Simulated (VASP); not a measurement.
# The band structure of RuAs, by element

RuAs, orthorhombic, space group Pnma (No. 62); a = 5.732 Å, b = 3.343 Å and c = 6.369 Å. Calculated in VASP with the PBEsol functional (5 × 9 × 5 k-points). The size of the dots shows how much of each state lies on each element, as shares of the weight projected on atoms.

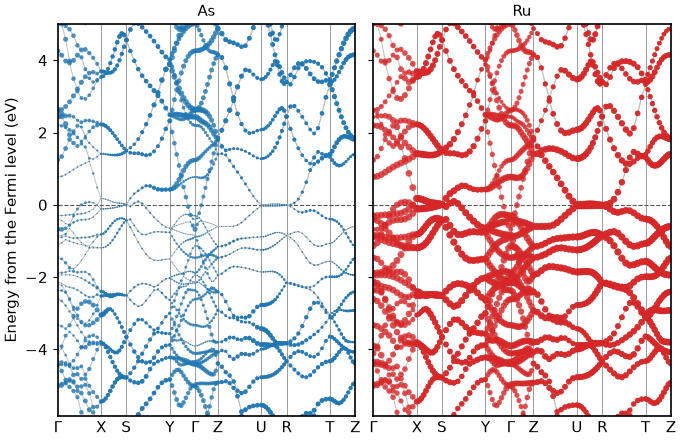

Within 0.3 eV of the Fermi level the states on these lines have 94 % of their weight on Ru and 6 % on As. Spin–orbit coupling isn't included.

Run time: 2.2 min on 8 MPI ranks of AMD EPYC 7R13 (Zen 3), shared host (VASP, SCF and bands, PBEsol, AsRu, 8 atoms, k-mesh 5×9×5, cutoff 400 eV).
